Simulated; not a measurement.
**Single-point calculation of LaAl4**

- system: LaAl4 (Immm, 5 atoms in the cell)
- method: DFT PBEsol, scalar-relativistic, plane waves, PAW, no spin polarisation

The structure derives from a Materials Project entry. Figures and captions count atoms from 1; the log counts them from 0 in places.

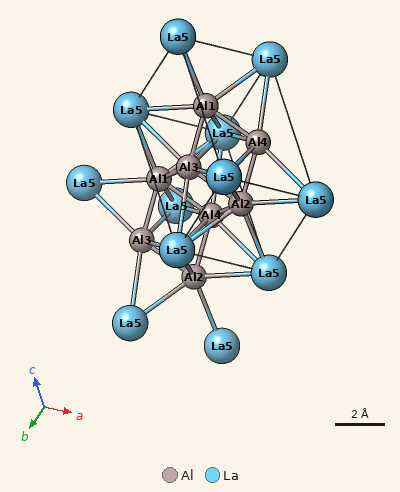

Figure 1. The input geometry (ball-and-stick view of the reduced cell, repeated 1 × 2 × 1, seen at an oblique angle; atoms are numbered from 1 in the order of the input). An atom can appear more than once, as a periodic image.

**Key numbers**

```csv
quantity,value
outcome,converged
space group (tolerance 0.01 Å),Immm (71)
electrons treated,23
free energy,−8261.1544 eV
Fermi energy,8.539 eV
gap on the k-point mesh,none (metallic)
pressure,−2.01 GPa
largest force (length of the vector),0.143 eV/Å
hardware,"8 threads of Arm Neoverse V2, 24 GiB of memory available, shared host"
wall time,0.84 s (CPU time 4.7 s)
peak memory,0.49 GiB
```

**The input**
```yaml
crystal:
  lattice:
    - [-2.1761539, 2.18733701, 5.60874647]
    - [2.1761539, -2.18733701, 5.60874647]
    - [2.1761539, 2.18733701, -5.60874647]
  atoms:
    - { symbol: Al, position: [0.61492546, 0.61492546, 0.0] }
    - { symbol: Al, position: [0.38507454, 0.38507454, 0.0] }
    - { symbol: Al, position: [0.2494269, 0.7494269, 0.5] }
    - { symbol: Al, position: [0.7505731, 0.2505731, 0.5] }
    - { symbol: La, position: [0.0, 0.0, 0.0] }
basis:
  ecutwfc: 420
kpoints:
  mp_grid: { grid: [6, 6, 6] }
hamiltonian:
  xc: pbesol
scf:
  occupations: { method: gaussian, width: 0.1 }
output:
  forces: true
  stress: true
  eigenvalues: true
```

Command:
```bash
dft run input.yaml --threads 8 --pin off --max-ram 14336MiB --backend cpu --events-out ev --progress --plain --runs-dir out
```

**Log**
```
basis.fft_grid_basis auto: the FFT boxes are laid along the combinations [[1, 0, 1], [0, 1, 1], [0, 0, 1]] of the cell's own vectors, 4.375, 4.352 and 6.401 Å long. The dense box has 30×30×45 points. Along the cell's own vectors, as sized, it would have 45×45×45, 2.25 times as many. Of the 8 symmetry operations that the crystal satisfies within crystal.symmetry.tolerance (time reversal apart; of a slab, those that keep its plane) the dense box along the cell's own vectors carries 8, and the one as laid loses 6 of those. basis.fft_grid_basis: typed keeps the cell's own vectors: state it where this run's energies or levels are differenced outside the engine with another run's, or held beside a run that keeps those vectors.
Engine: dft, aarch64-unknown-linux-gnu
Pseudopotentials: kind: paw
Pseudopotential: Al, paw, valence charge 3, recommended cutoff 420 eV (normal), Al.paw
Pseudopotential: La, paw, valence charge 11, recommended cutoff 420 eV (normal), La.paw
Functional definition: PBEsol
  exchange = pbesol_x
  correlation = pbesol_c
Crystal: 5 atoms, lattice volume = 106.790 Å³
Basis set: ecut = 420 eV, 2099 PW (Γ), FFT grids on a1+a3, a2+a3, a3, exchange–correlation on 60×60×90 points (8 copies of the dense FFT grid, shifted against one another)
Bands: 17, of which v1, the nominal top of the filled ones, is band 12 counted from 1 (11 counted from 0)
Symmetry: 8 space group operations
Space group: Immm (ITA 71), of the structure as read, at distance tolerance 4.7e-5 Å
k-points: 46 of 216
Non-local potential: Al, projectors of the file, l = 0: 2, l = 1: 2, l = 2: 1
Non-local potential: La, projectors of the file, l = 0: 3, l = 1: 2, l = 2: 2, l = 3: 3
PAW form: soft (Blöchl's): semilocal exchange-correlation on the pseudo side does not see the compensation charge
PAW frozen core: Al, regenerated for the run's functional, and the local potential with it (the file was generated under x = pbe(κ = 0.804, μ = 0.2195149727645171), c = pbe(β = 0.06672455060314922))
PAW frozen core: La, regenerated for the run's functional, and the local potential with it (the file was generated under x = pbe(κ = 0.804, μ = 0.2195149727645171), c = pbe(β = 0.06672455060314922))
PAW one-centre angular grid: Al, 110 points (default); XC on 64 Gauss nodes
PAW one-centre angular grid: La, 590 points (default); XC on 64 Gauss nodes
Initial density: superposition of atomic densities (neutral atoms: chi_scale 0, normalization atom), corrected by the library's trained network
Initial wavefunctions: pseudopotential atomic-orbital guess
Functional: x = pbesol(κ = 0.804, μ = 0.12345679012345678), c = pbesol(β = 0.046)
SCF iter   1: F=—  HF=-8261.163215 eV  |F-HF|=—  |Δ(HF+E_count)|=         —  Δρ=3.18e-3  dr2=3.92e-2  ethr=1.77e-3  ⟨swp⟩=5.7  Hψ=4242  notcnv=0
preconditioner: auto → Kerker (q_TF=auto, 2.112 Å⁻¹)  [metal: Δε(μ)=0.060 eV  Ē_g=4.921 eV  σ=0.100 eV  W_gap=0.30  n_scr=14 (ndim 8)  ℏωp=13.9 eV  f_vac=0.000  D(μ)=2.26/eV (n_scr^D=10)]
SCF iter   2: F=—  HF=-8261.155814 eV  |F-HF|=—  |Δ(HF+E_count)|=   7.40e-3  Δρ=1.41e-3  dr2=6.74e-3  ethr=1.70e-4  ⟨swp⟩=2.8  Hψ=1424  notcnv=0  defer=36
SCF iter   3: F=—  HF=-8261.154522 eV  |F-HF|=—  |Δ(HF+E_count)|=   1.29e-3  Δρ=4.44e-4  dr2=4.23e-4  ethr=2.93e-5  ⟨swp⟩=2.3  Hψ=1036  notcnv=0  defer=36
SCF iter   4: F=—  HF=-8261.154425 eV  |F-HF|=—  |Δ(HF+E_count)|=   9.79e-5  Δρ=8.22e-5  dr2=8.75e-6  ethr=1.84e-6  ⟨swp⟩=2.0  Hψ=1179  notcnv=0  defer=36
SCF iter   5: F=—  HF=-8261.154386 eV  |F-HF|=—  |Δ(HF+E_count)|=   3.85e-5  Δρ=1.43e-5  dr2=3.45e-7  ethr=3.80e-8  ⟨swp⟩=2.4  Hψ=1175  notcnv=0  defer=36
SCF iter   6: F=-8261.154386 eV  HF=-8261.154386 eV  |F-HF|=2.51e-9  |Δ(HF+E_count)|=   2.38e-8  Δρ=1.93e-6  dr2=6.20e-9  ethr=4.35e-10  ⟨swp⟩=9.7  Hψ=4014  notcnv=0
SCF 1 converged in 6 iterations: F = -8261.154386 eV  dr2 = 6.20e-9
  greatest PAW one-centre occupation: 0.971 electrons in one spin orbital (limit 2), on the La atom at site 4 (counted from 0), in its partial waves of l = 0
SCF converged after 6 iterations
Free energy (F): -8261.154386 eV
Harris-Foulkes:  -8261.154386 eV  (|F-HF|=2.51e-9)
Internal energy: -8261.142776 eV  (E = F + TS)
E sigma→0 (E₀):  -8261.148581 eV
Entropy (-TS):   -0.011610 eV (-2.322 meV/atom)
Fermi energy:    8.538553 eV
--- Per-component energies (eV) ---
  E_band       = -24.396558
  E_kinetic    = 280.394854
  E_local      = -399.781596  (includes V_loc(G=0)·N_el)
  E_nonlocal   = 139.858924
  E_hartree    = 148.495465
  E_xc         = -294.166025
  E_vxc        = -261.533210  (∫ρ·V_xc dr)
  E_paw        = -7148.484526  (= ΣΔE_a)
  E_vpaw       = -80.326224  (= ΣTr[D̂ρ^β])
  E_aug_tail   = -0.000010  (compensation charges beyond the density's cutoff)
  E_ewald      = -987.705928
  E_core_change = 0.246066  (= ΣΔE_core)
  E_smearing   = -0.011610  (= −TS)
  E_closure    = 0.000000  (closes the sum)
  Σ components = -8261.154386   (vs F -8261.154386, Δ=0.00e0)
--- Forces (eV/Å), atoms counted from 1 ---
  atom   1  Al     0.00000000     0.00000000    -0.14343112
  atom   2  Al     0.00000000     0.00000000     0.14343112
  atom   3  Al     0.00000000     0.00000000     0.00474123
  atom   4  Al     0.00000000     0.00000000    -0.00474123
  atom   5  La     0.00000000     0.00000000     0.00000000
  max |Σ_I F_I| component: 8.67e-19 eV/Å
--- Stress (GPa, compression-positive) ---
       -2.146263       0.000000       0.000000
        0.000000      -2.411410       0.000000
        0.000000       0.000000      -1.458025
  P = ⅓ Tr σ = -2.0052 GPa (-20.052 kbar)
--- Band table (eV; the first three rows and the last of 46) ---
  k-point 0: bands = ["-24.2262", "-8.0211", "-7.8719", "-7.8653", "-0.9309", "3.8423", "3.9395", "5.9960", "6.0530", "7.0999", "7.2413", "8.7990", "8.8405", "9.2196", "10.3373", "10.3380", "10.3793"]
  k-point 1: bands = ["-24.2204", "-8.0045", "-7.9371", "-7.9209", "-0.4583", "3.6055", "4.1950", "4.4656", "6.1393", "6.8915", "7.0970", "9.2649", "9.6221", "9.7319", "10.0988", "10.2775", "10.2958"]
  k-point 2: bands = ["-24.2090", "-8.0420", "-8.0238", "-7.9739", "0.7692", "3.2425", "3.2754", "3.8260", "6.0627", "6.1322", "6.6069", "8.7211", "9.6755", "10.2038", "10.2200", "10.3166", "10.4058"]
  k-point 45: bands = ["-24.2260", "-8.0584", "-7.8738", "-7.8671", "-0.1838", "1.4087", "6.1016", "6.2893", "6.3471", "7.3530", "8.1145", "8.7893", "8.8382", "9.3856", "9.4853", "9.9805", "9.9897"]
```

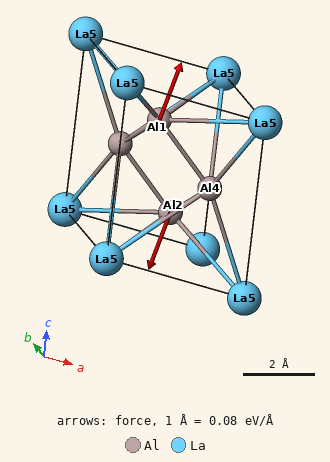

Figure 2. Forces on the atoms as red arrows (ball-and-stick view of the reduced cell, seen slightly off an axis; atoms are numbered from 1 in the order of the input); the smallest are left out. The largest act on Al1, Al2 (0.14 eV/Å). The geometry is not a stationary point of this energy.

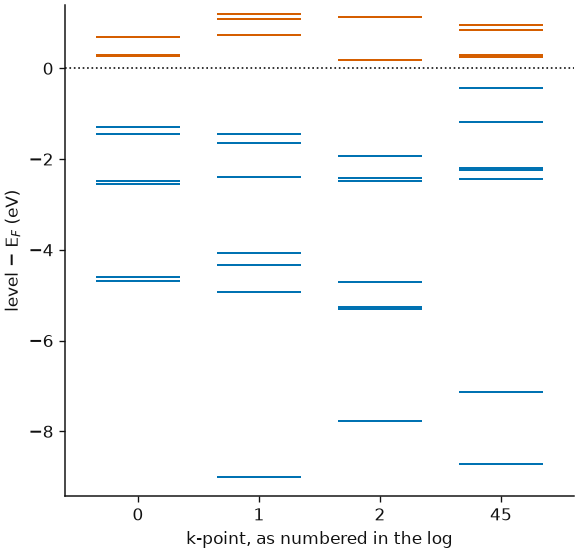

Figure 3. Kohn–Sham levels near the Fermi level (dotted) at the few k-points that the log prints; levels within 0.02 eV of each other stand side by side. The system is metallic on the full mesh.
